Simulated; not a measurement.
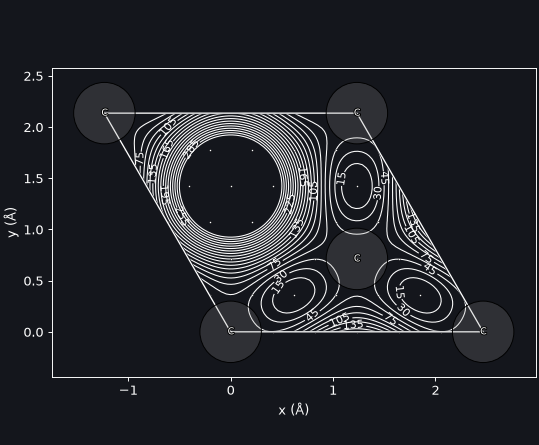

Energy landscape of Pt on a two-dimensional sheet of C (8 atoms of substrate and one adsorbate in a 2 × 2 cell). Pt is moved over the surface cell; relaxed at each place: the height of the adsorbate's atoms; substrate rigid; the origin of the map has the adsorbate above C1. Places are given modulo a cell vector. The map is drawn in real space over the plane of the surface. The scan uses a 6 × 6 grid; 7 points were computed and 29 follow by symmetry. Places are given in fractions of the 1 × 1 surface cell. Energies: meV, counted from the lowest grid point. Theory: DFT PBE+D3(BJ), scalar-relativistic, plane waves, PAW. Settings: cutoff 420 eV, k-mesh 6×6×1, gaussian smearing 0.1 eV, spin-polarised.

The picture shows contour lines labelled in meV (none above 300), dots at the grid points, labelled circles for the atoms of the top layer, the outline of one cell of the plane. Between grid points the surface is interpolated. 

Describe this landscape.

The lowest grid point is at a bridge site between two C atoms, (2/6, 1/6) of the cell vectors; the map holds 3 wells of about this depth. The highest grid point, a sixfold hollow, (2/6, 4/6) of the cell vectors, lies 531 meV above the lowest. On the interpolated surface the easiest way out of the lowest well to a well of about the same depth near a bridge site between two C atoms, (5/6, 4/6) of the cell vectors passes a barrier of about 54 meV. At the lowest point the adsorbate has 2 C at 2.15 Å as nearest neighbours, at the highest 6 C at 2.44 Å. Its relaxed height above the top atom is 2.03 Å at the lowest and 1.98 Å at the highest point.

Each point was launched as `dft run input.yaml --threads 1 --pin off --max-ram 3072MiB --backend cpu --events-out ev --progress --plain --runs-dir out`. Time for the 7 points that were run: 17 min on 1 thread of Arm Neoverse V2, on a shared host.

PAW datasets: the set soft_1.
